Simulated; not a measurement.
# Electron bands of InSe, by element

Two layers of InSe, a = 4.000 Å in the plane. A PBE calculation with spin–orbit coupling by the program (a plane-wave cutoff of 420 eV and 12 × 12 × 1 k-points). The size of the dots shows how much of each state lies on each element, as shares of the weight projected on atoms.

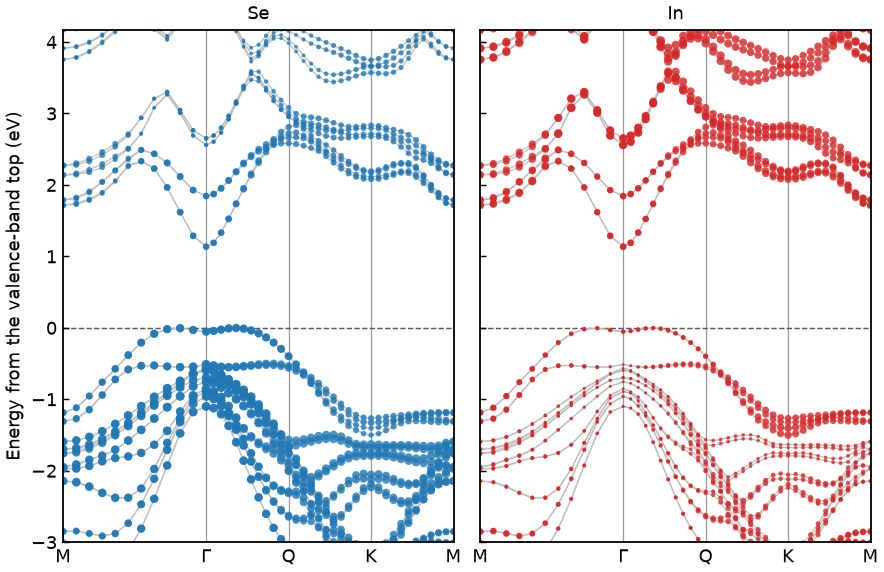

At the valence-band top, between Γ and Q (about 36 % of the way from Γ), 78 % of the weight lies on Se and 22 % on In. At the conduction-band bottom, at Γ, 53 % of the weight lies on In and 47 % on Se. Along this path the valence-band top lies between Γ and Q (about 36 % of the way from Γ) and the conduction-band bottom at Γ. That makes an indirect gap of 1.14 eV. Vertical transitions start at 1.19 eV, at Γ. Another maximum, between Γ and M (about 18 % of the way from Γ), lies only 2 meV lower. PBE as a rule gives too small a gap, so the measured one is probably larger.

The run (SCF, fields at the nuclei and bands, PBE+D3(BJ), spin-orbit, InSe, 8 atoms, k-mesh 12×12×1, cutoff 420 eV) took 12 min on 4 threads of Arm Neoverse V1, shared host.
